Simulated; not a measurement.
## Run report: MnAu, single-point calculation

- system: MnAu (2 atoms in the cell)
- method: DFT, PBEsol, plane waves, PAW, spin-polarised

The structure derives from a Materials Project entry. Figures and captions count atoms from 1; the log counts them from 0 in places.

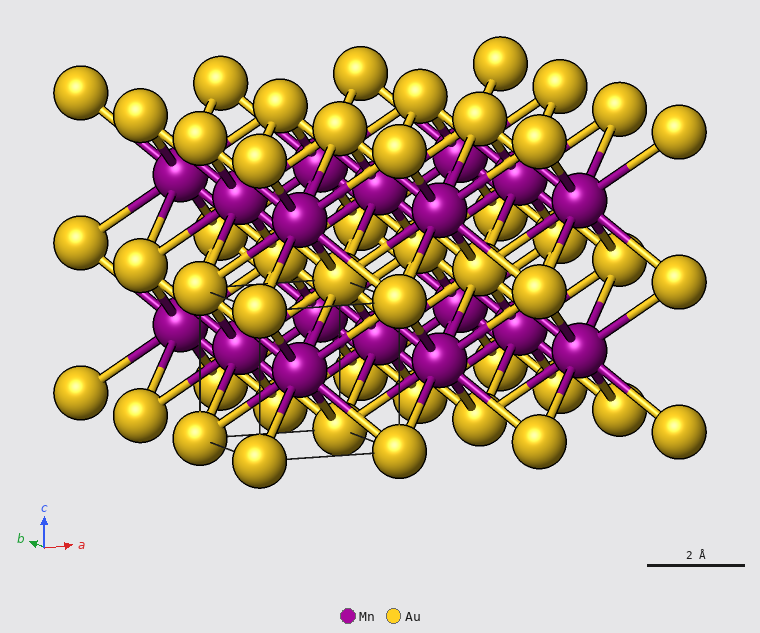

Figure 1. The structure (ball-and-stick view of the cell of the calculation, repeated 3 × 3 × 2, seen slightly off an axis). An atom can appear more than once, as a periodic image.

Input file
```yaml
crystal:
  lattice:
    - [3.15614547382, 0.0, 0.0]
    - [0.0, 3.15614547382, 0.0]
    - [0.0, 0.0, 3.15614547382]
  atoms:
    - { symbol: Mn, position: [0.5, 0.5, 0.5], spin: 3.8 }
    - { symbol: Au, position: [0.0, 0.0, 0.0] }
magnetization:
  spin_polarized: true
kpoints:
  mp_grid: { grid: [12, 12, 12] }
scf:
  occupations: { method: fermi_dirac, width: 0.1 }
  algorithm: direct_min
hamiltonian:
  xc: pbesol
  pseudopotentials: { kind: paw }
output:
  forces: true
  stress: true
  eigenvalues: true
  eigenstates:
    nscf_kmesh: { grid: [16, 16, 16] }
    de_dk: true
    e_range: [-14, 14]
  optics:
    e_range: [0, 25]
    de: 0.2
    sigma: 0.15
    bands: { spectra_wanted_up_to: 25 }
    nscf_kmesh: { grid: [16, 16, 16] }
    drude_damping: 0.2
checkpoint:
  write: ck
  write_wavefunctions: false
```

Command:
```bash
dft run input.yaml --threads 2 --pin off --max-ram 6144MiB --backend cpu --events-out ev --progress --plain --runs-dir out
```

What the program printed
```
Engine: dft, aarch64-unknown-linux-gnu
Pseudopotentials: kind: paw
Pseudopotential: Mn, paw, valence charge 15, recommended cutoff 420 eV (normal), Mn.paw
Pseudopotential: Au, paw, valence charge 19, recommended cutoff 420 eV (normal), Au.paw
Functional definition: PBEsol
  exchange = pbesol_x
  correlation = pbesol_c
Crystal: 2 atoms, lattice volume = 31.439 Å³
Basis set: ecut = 420 eV, 619 PW (Γ), exchange–correlation on 48×48×48 points (8 copies of the dense FFT grid, shifted against one another)
Bands: 23, of which v1, the nominal top of the filled ones, is band 17 counted from 1 (16 counted from 0)
Symmetry: 48 space group operations
Space group: Pm-3m (ITA 221), of the structure as read, at distance tolerance 3.2e-5 Å
Magnetic group: BNS 221.92 (UNI 1594), of the structure as read, at distance tolerance 3.2e-5 Å
k-points: 84 of 1728
Non-local potential: Mn, projectors of the file, l = 0: 3, l = 1: 2, l = 2: 3, l = 3: 1
Non-local potential: Au, projectors of the file, l = 0: 3, l = 1: 2, l = 2: 2, l = 3: 1
PAW form: soft (Blöchl's): semilocal exchange-correlation on the pseudo side does not see the compensation charge
PAW frozen core: Mn, regenerated for the run's functional, and the local potential with it (the file was generated under x = pbe(κ = 0.804, μ = 0.2195149727645171), c = pbe(β = 0.06672455060314922))
PAW frozen core: Au, regenerated for the run's functional, and the local potential with it (the file was generated under x = pbe(κ = 0.804, μ = 0.2195149727645171), c = pbe(β = 0.06672455060314922))
PAW one-centre angular grid: Mn, 590 points (default); XC on 64 Gauss nodes
PAW one-centre angular grid: Au, 590 points (default); XC on 64 Gauss nodes
Initial density: superposition of atomic densities (chi_scale 0.1, normalization cell, long waves kept (reshape's long-wave potential 0.00 eV rms))
Starting moments: Σ|m| = 3.8 μB on 1 of 2 sites
Initial wavefunctions: pseudopotential atomic-orbital guess
Functional: x = pbesol(κ = 0.804, μ = 0.12345679012345678), c = pbesol(β = 0.046)
SCF iter   1: F=—  HF=-16879.784165 eV  |F-HF|=—  |Δ(HF+E_count)|=         —  Δρ=2.01e-1 (↑1.53e-1 ↓2.01e-1)  dr2=5.76e1  dr2_m=2.08e-1  M=3.500 μB ∫|m|=3.514 μB  β_m=0.30  ethr=1.00e-1  ⟨swp⟩=5.4  Hψ=10922  notcnv=0
Mixer restart at iter 1: flushing history
preconditioner: auto → none  [metal: Δε(μ)=0.003 eV  Ē_g=7.947 eV  σ=0.100 eV  W_gap=0.01  n_scr=6 (ndim 8)  ℏωp=28.1 eV  f_vac=0.000  D(μ)=4.11/eV (n_scr^D=56)  sad-step TF]
SCF iter   2: F=—  HF=-16876.816901 eV  |F-HF|=—  |Δ(HF+E_count)|=    2.97e0  Δρ=5.98e-2 (↑5.98e-2 ↓5.64e-2)  dr2=7.14e0  dr2_m=7.32e-2  M=3.834 μB ∫|m|=3.887 μB  β_m=0.36  ethr=1.00e-1  ⟨swp⟩=2.7  Hψ=7890  notcnv=0
iter 3 solved again at ethr=4.54e-4 eV; its pass at ethr=2.10e-2 eV (dr2=1.54e-1 eV) is discarded
SCF iter   3: F=—  HF=-16875.660710 eV  |F-HF|=—  |Δ(HF+E_count)|=    1.16e0  Δρ=2.10e-2 (↑1.84e-2 ↓2.10e-2)  dr2=1.54e-1  dr2_m=4.27e-2  M=3.919 μB ∫|m|=4.008 μB  β_m=0.46  ethr=4.54e-4  ⟨swp⟩=3.3  Hψ=17724  notcnv=0  defer=18
SCF iter   4: F=—  HF=-16875.659262 eV  |F-HF|=—  |Δ(HF+E_count)|=   1.45e-3  Δρ=2.21e-2 (↑9.23e-3 ↓2.21e-2)  dr2=2.50e-1  dr2_m=1.77e-2  M=3.962 μB ∫|m|=4.065 μB  ethr=4.53e-4  ⟨swp⟩=4.0  Hψ=10363  notcnv=0  defer=22
Mixer restart at iter 4: flushing history
SCF iter   5: F=—  HF=-16875.689207 eV  |F-HF|=—  |Δ(HF+E_count)|=   2.99e-2  Δρ=1.07e-2 (↑1.07e-2 ↓5.16e-3)  dr2=8.82e-3  dr2_m=1.54e-2  M=4.003 μB ∫|m|=4.116 μB  ethr=4.53e-4  ⟨swp⟩=4.0  Hψ=10422  notcnv=0  defer=6
SCF iter   6: F=—  HF=-16875.683296 eV  |F-HF|=—  |Δ(HF+E_count)|=   5.91e-3  Δρ=2.78e-3 (↑1.22e-3 ↓2.78e-3)  dr2=3.50e-3  dr2_m=2.61e-4  M=4.020 μB ∫|m|=4.136 μB  ethr=2.59e-5  ⟨swp⟩=3.1  Hψ=9403  notcnv=0  defer=2
SCF iter   7: F=—  HF=-16875.682754 eV  |F-HF|=—  |Δ(HF+E_count)|=   5.42e-4  Δρ=5.60e-4 (↑5.60e-4 ↓4.52e-4)  dr2=7.70e-5  dr2_m=6.19e-5  M=4.023 μB ∫|m|=4.140 μB  ethr=1.03e-5  ⟨swp⟩=2.0  Hψ=7210  notcnv=0
SCF iter   8: F=—  HF=-16875.682746 eV  |F-HF|=—  |Δ(HF+E_count)|=   8.61e-6  Δρ=8.22e-5 (↑8.22e-5 ↓2.63e-5)  dr2=1.47e-6  dr2_m=7.62e-7  M=4.024 μB ∫|m|=4.142 μB  ethr=2.27e-7  ⟨swp⟩=3.4  Hψ=7748  notcnv=0
Mixer restart at iter 8: flushing history
SCF iter   9: F=—  HF=-16875.682746 eV  |F-HF|=—  |Δ(HF+E_count)|=   9.51e-8  Δρ=2.14e-5 (↑2.14e-5 ↓1.25e-5)  dr2=2.65e-8  dr2_m=7.52e-8  M=4.024 μB ∫|m|=4.142 μB  ethr=4.31e-9  ⟨swp⟩=3.6  Hψ=7733  notcnv=0
Mixer restart at iter 9: flushing history
SCF iter  10: F=—  HF=-16875.682746 eV  |F-HF|=—  |Δ(HF+E_count)|=   1.45e-8  Δρ=3.19e-6 (↑3.19e-6 ↓2.62e-6)  dr2=4.32e-9  dr2_m=1.11e-10  M=4.024 μB ∫|m|=4.142 μB  ethr=7.78e-11  ⟨swp⟩=4.0  Hψ=10095  notcnv=0
SCF iter  11: F=—  HF=-16875.682746 eV  |F-HF|=—  |Δ(HF+E_count)|=   2.56e-9  Δρ=1.55e-6 (↑1.55e-6 ↓8.13e-7)  dr2=9.62e-10  dr2_m=2.26e-10  M=4.024 μB ∫|m|=4.142 μB  ethr=1.27e-11  ⟨swp⟩=3.6  Hψ=8494  notcnv=0
SCF iter  12: F=-16875.682746 eV  HF=-16875.682746 eV  |F-HF|=1.09e-11  |Δ(HF+E_count)|=  2.66e-10  Δρ=7.49e-8 (↑7.22e-8 ↓7.49e-8)  dr2=1.03e-12  dr2_m=1.40e-12  M=4.024 μB ∫|m|=4.142 μB  ethr=2.83e-12  ⟨swp⟩=2.1  Hψ=6885  notcnv=0
SCF iter  13: F=-16875.682746 eV  HF=-16875.682746 eV  |F-HF|=0.00e0  |Δ(HF+E_count)|=    0.00e0  Δρ=7.56e-8 (↑7.22e-8 ↓7.56e-8)  dr2=1.07e-12  dr2_m=1.41e-12  M=4.024 μB ∫|m|=4.142 μB  ethr=1.00e-12  ⟨swp⟩=2.6  Hψ=7143  notcnv=0
SCF 1 converged in 13 iterations: F = -16875.682746 eV  dr2 = 1.07e-12
  Residual-converged pass: ⟨swp⟩=4.0  Hψ=11857  notcnv=0  max |occ|·‖R‖ = 1.0e-8 eV (tolerance 1.0e-8 eV)  dr2=1.36e-12  dr2_m=1.68e-12  dr2_onsite=1.12e-12  max |Δocc| = 6.7e-10
  greatest PAW one-centre occupation: 1.002 electrons in one spin orbital (limit 2), on the Mn atom at site 0 (counted from 0), in its partial waves of l = 1
```

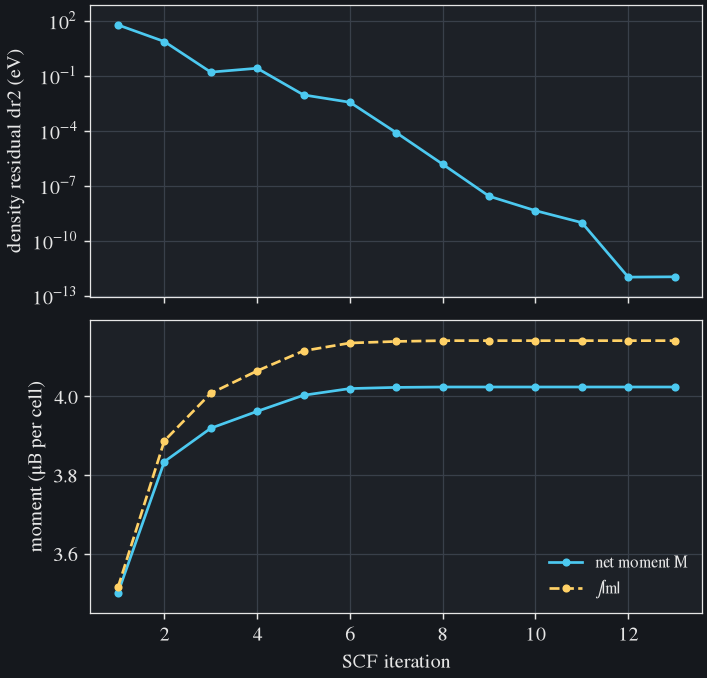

Figure 2. Convergence of the self-consistent field: density residual dr2 and magnetic moment against the SCF iteration. The residual falls almost steadily, with no more than small rises. The net moment goes from 3.5 to 4.0 μB per cell.

```
the search or the solves at the SCF's close seem to have found levels that the self-consistency loop had missed (the run counts 3). By its estimate they hold under 1e-12 electrons; where the run keeps them, the occupations were computed again with them
NSCF: frozen V_eff on 165 k-points
Optics k sum: 0 of 165 k-points
Optics k sum: 9 of 165 k-points
Optics k sum: 17 of 165 k-points
Optics k sum: 25 of 165 k-points
Optics k sum: 33 of 165 k-points
Optics k sum: 42 of 165 k-points
Optics k sum: 50 of 165 k-points
Optics k sum: 58 of 165 k-points
Optics k sum: 66 of 165 k-points
Optics k sum: 75 of 165 k-points
Optics k sum: 83 of 165 k-points
Optics k sum: 91 of 165 k-points
Optics k sum: 99 of 165 k-points
Optics k sum: 108 of 165 k-points
Optics k sum: 116 of 165 k-points
Optics k sum: 124 of 165 k-points
Optics k sum: 132 of 165 k-points
Optics k sum: 141 of 165 k-points
Optics k sum: 149 of 165 k-points
Optics k sum: 157 of 165 k-points
Optics k sum: 165 of 165 k-points
Optics k sum: 0 of 165 k-points
Optics k sum: 9 of 165 k-points
Optics k sum: 17 of 165 k-points
Optics k sum: 25 of 165 k-points
Optics k sum: 33 of 165 k-points
Optics k sum: 42 of 165 k-points
Optics k sum: 50 of 165 k-points
Optics k sum: 58 of 165 k-points
Optics k sum: 66 of 165 k-points
Optics k sum: 75 of 165 k-points
Optics k sum: 83 of 165 k-points
Optics k sum: 91 of 165 k-points
Optics k sum: 99 of 165 k-points
Optics k sum: 108 of 165 k-points
Optics k sum: 116 of 165 k-points
Optics k sum: 124 of 165 k-points
Optics k sum: 132 of 165 k-points
Optics k sum: 141 of 165 k-points
Optics k sum: 149 of 165 k-points
Optics k sum: 157 of 165 k-points
Optics k sum: 165 of 165 k-points
Optics k sum: 0 of 165 k-points
Optics k sum: 9 of 165 k-points
Optics k sum: 17 of 165 k-points
Optics k sum: 25 of 165 k-points
Optics k sum: 33 of 165 k-points
Optics k sum: 42 of 165 k-points
Optics k sum: 50 of 165 k-points
Optics k sum: 58 of 165 k-points
Optics k sum: 66 of 165 k-points
Optics k sum: 75 of 165 k-points
Optics k sum: 83 of 165 k-points
Optics k sum: 91 of 165 k-points
Optics k sum: 99 of 165 k-points
Optics k sum: 108 of 165 k-points
Optics k sum: 116 of 165 k-points
Optics k sum: 124 of 165 k-points
Optics k sum: 132 of 165 k-points
Optics k sum: 141 of 165 k-points
Optics k sum: 149 of 165 k-points
Optics k sum: 157 of 165 k-points
Optics k sum: 165 of 165 k-points
NSCF: frozen V_eff on 165 k-points
output.optics: what the bands over the 47 summed would add to eps1, eps2 and the energy-loss function is held between a lower and an upper bound (5 Lanczos steps). eps1, eps2 and their loss function (loss_summed_bands) are given on every row as the summed bands alone make them. Along an axis, on a row where the two bounds hold the loss function to about 1 % of the greater of itself and 0.5 % of |1/eps|, its cell (loss_completed) is given, with the completed eps1 and eps2 that it is formed of (a cell that is left empty reads nan in the table and null in the record). The two bounds hold it so along every axis on all 125 rows up to 25.000 eV. The run works to bound the rows up to 25.000 eV and no higher ones: a peak of the loss function over that energy may be left empty with no warning. To have the run work for it, set output.optics.bands.spectra_wanted_up_to to a higher energy. perfect_screening_sum, loss_f_sum_n_eff and, beside carriers, perfect_screening_limit are those of loss_summed_bands: over the bounded function the two sums would run over rows that are not all bounded, and lack what the bands left out lay past the top of the energy grid. Bounded is said of the bands left out alone, which are those that the basis at basis.ecutwfc holds: it says nothing of that cutoff, of the k-point mesh, of what the sum inside its cells errs by (eps2_relative_error), of the factors of all_electron_strengths, nor of how far the SCF is converged. The bands left out are taken at the k-points, and what their mean over the points' cells stands off that by is in neither bound: the run's estimate of it, which the test of a row counts in, is 0.01 % of |eps| at the most among the values given; where the mean stood off by over 0.5 % the points' spread read 0.1 to 3 times that
SCF converged after 13 iterations
Magnetization: 4.0241 μB (19.0121 up, 14.9879 down)
Absolute magnetization: 4.1432 μB (∫|ρ↑−ρ↓|, with the PAW one-centre terms)
Spin contamination: 0.1138 ħ² per cell (⟨S²⟩ above its minimum at these occupations)
Per-site moments (μB) at R_I (Å): [(3.807568468595314, 1.12748714032655), (0.10804044754808524, 1.12748714032655)]
Free energy (F): -16875.682746 eV
Harris-Foulkes:  -16875.682746 eV  (|F-HF|=0.00e0)
Internal energy: -16875.639994 eV  (E = F + TS)
E sigma→0 (E₀):  -16875.661370 eV
Entropy (-TS):   -0.042752 eV (-21.376 meV/atom)
Fermi energy:    18.350615 eV
--- Per-component energies (eV) ---
  E_band       = -452.178617
  E_kinetic    = 905.796179
  E_local      = -3589.037993  (includes V_loc(G=0)·N_el)
  E_nonlocal   = 325.423581
  E_hartree    = 1495.228265
  E_xc         = -338.666411
  E_vxc        = -418.640892  (∫ρ·V_xc dr)
  E_paw        = -10839.252149  (= ΣΔE_a)
  E_vpaw       = -666.177471  (= ΣTr[D̂ρ^β])
  E_aug_tail   = 0.001427  (compensation charges beyond the density's cutoff)
  E_ewald      = -4835.612022
  E_core_change = 0.479129  (= ΣΔE_core)
  E_smearing   = -0.042752  (= −TS)
  E_closure    = 0.000000  (closes the sum)
  Σ components = -16875.682746   (vs F -16875.682746, Δ=0.00e0)
--- Forces (eV/Å), atoms counted from 1 ---
  atom   1  Mn     0.00000000    -0.00000000    -0.00000000
  atom   2  Au    -0.00000000    -0.00000000     0.00000000
  max |Σ_I F_I| component: 5.05e-29 eV/Å
--- Stress (GPa, compression-positive) ---
       -0.037977       0.000000       0.000000
        0.000000      -0.037977       0.000000
        0.000000       0.000000      -0.037977
  P = ⅓ Tr σ = -0.0380 GPa (-0.380 kbar)
--- Band table (eV; the first three rows and the last of 168) ---
  k-point 0 ↑: bands = ["-87.8391", "-62.6924", "-39.2056", "-39.2056", "-39.2056", "-31.5484", "-31.5484", "-31.5484", "8.6718", "11.7474", "11.7474", "13.8736", "13.8736", "13.8736", "16.0396", "16.0396", "16.9961", "16.9961", "16.9961", "24.6489", "24.6489", "24.6489", "30.5686"]
  k-point 1 ↑: bands = ["-87.8391", "-62.6922", "-39.2081", "-39.2053", "-39.2053", "-31.5506", "-31.5483", "-31.5483", "8.7980", "11.7929", "11.8186", "13.8541", "13.8541", "13.9056", "15.9813", "16.0623", "16.8821", "16.8821", "16.9557", "23.8572", "24.9253", "24.9253", "30.9477"]
  k-point 2 ↑: bands = ["-87.8389", "-62.6919", "-39.2150", "-39.2047", "-39.2047", "-31.5565", "-31.5482", "-31.5482", "9.1652", "11.9245", "12.0207", "13.8009", "13.8009", "13.9976", "15.8148", "16.1234", "16.5972", "16.5972", "16.8408", "22.2158", "25.6932", "25.6932", "31.1136"]
  k-point 83 ↓: bands = ["-87.7455", "-58.6000", "-39.1310", "-39.1310", "-39.1310", "-27.5645", "-27.5645", "-27.5645", "12.4385", "12.4385", "12.4385", "15.4000", "15.4000", "16.9497", "16.9497", "16.9497", "20.5792", "20.5792", "21.7882", "25.4791", "25.4791", "25.4791", "25.7352"]
--- Fermi surface from the table of eigenstates, both spin states counted (twice the sheets' area in a run without spin) ---
  How far the three rows differ hints at the mesh's error and does not bound it.
  reading                E - E_F (eV)   area (Å⁻²)  resistivity times mean free path along x, y, z (Ω·m²), under one mean free path over the surface
  by tetrahedra                0.0208       38.942  7.8506e-16  7.8506e-16  7.8506e-16
  by the states' slopes        0.0196       38.165  8.0104e-16  8.0104e-16  8.0104e-16
  on every second point        0.0332       36.416  8.3950e-16  8.3950e-16  8.3950e-16
```

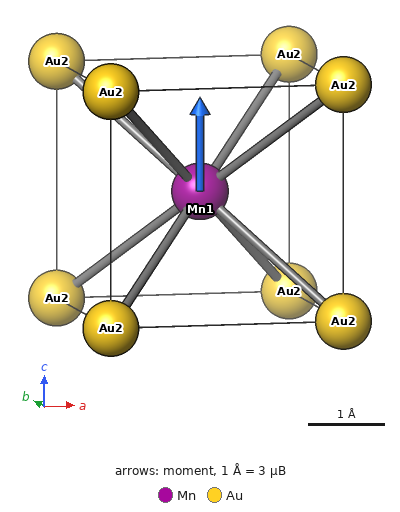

Figure 3. Magnetic moments of the sites as blue arrows (ball-and-stick view of the cell of the calculation, seen slightly off an axis; atoms are numbered from 1 in the order of the input); small moments hardly show. The run is collinear, so the axis drawn is arbitrary. Site moments: Mn1 (3.81 μB); Au2 (0.11 μB). They are counted near the atoms and needn't add up to the moment of the cell.

Summary

```tsv
quantity	value
outcome	converged
space group (tolerance 0.01 Å)	Pm-3m (221)
electrons treated	34
free energy	−16875.6827 eV
Fermi energy	18.351 eV
net moment of the cell	4.02 μB
integrated absolute moment	4.14 μB
pressure	−0.04 GPa
largest force (length of the vector)	under 0.001 eV/Å
hardware	2 threads of Arm Neoverse V2, 24 GiB of memory available, shared host
wall time	2.5 min (CPU time 3.8 min)
peak memory	1.7 GiB
```

Settings chosen away from the usual ones: scf.occupations.method = "fermi_dirac", scf.occupations.width = 0.1, scf.algorithm = "direct_min". Warnings of the run: the optical spectrum is taken on partly filled bands. Spin–orbit coupling is left out, which matters for Au.
